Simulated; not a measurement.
# BaF₂: thermopower against doping

Frankdicksonite (BaF₂), cubic, space group Fm3̄m (No. 225), a = 6.200 Å. Bands from Quantum ESPRESSO (PBEsol, 14 × 14 × 14 k-points) were interpolated to a fine mesh. The Boltzmann equation is solved for rigid bands with a constant relaxation time τ.

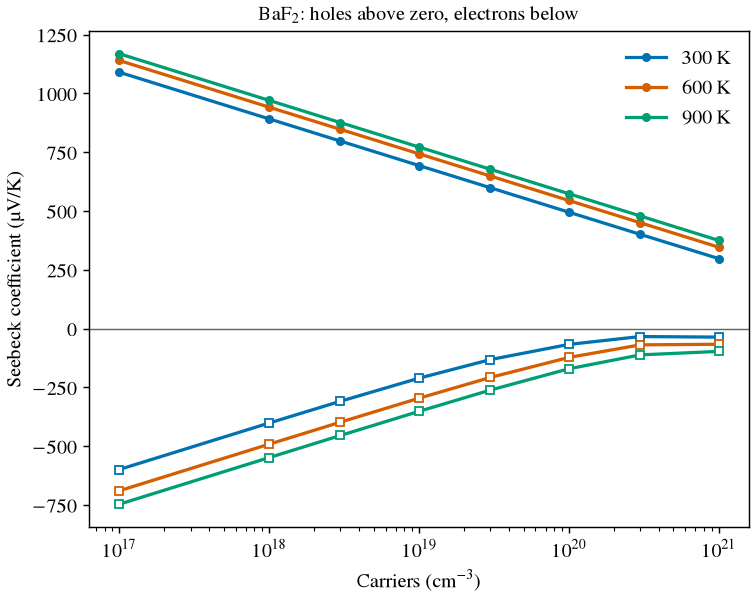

**Which carriers give the larger |S| at 300 K and 10²⁰ cm⁻³?** Holes: 496 µV/K against 67 µV/K.

**What is S of holes at 10¹⁹ cm⁻³ and 300 K?** About 694 µV/K.

**What does heating to 900 K do to it?** |S| rises to 772 µV/K.

**Why does |S| fall with doping?** More carriers bring the Fermi level closer to the band of the holes or into it, so that each carries less energy relative to the Fermi level.

A crystal with so wide a gap can hardly be doped like this; the curves show what its bands alone would give.

Unless a measurement is named, the values are calculated.

Measured cost of this study's runs, whether or not they are used above (Quantum ESPRESSO's pw.x, PBEsol, BaF2, 3 atoms, cutoff 84 Ry), all on 4 MPI ranks of Intel Xeon Platinum 8259CL at 2.50GHz (Skylake/Cascade Lake), shared host:

| run | k-mesh | dense mesh | runs | wall time |
| --- | --- | --- | --- | --- |
| SCF | 6×6×6 | – | 1 | 15 s |
| states at fixed density | 14×14×14 | 14×14×14 | 1 | 41 s |
| bands at fixed density | – | – | 3 | 8.8 to 58 s each |

Each time is that of one step. Some steps read the files of earlier runs, which need not all be listed here.

[This study's Quantum ESPRESSO runs used version 7.5.]
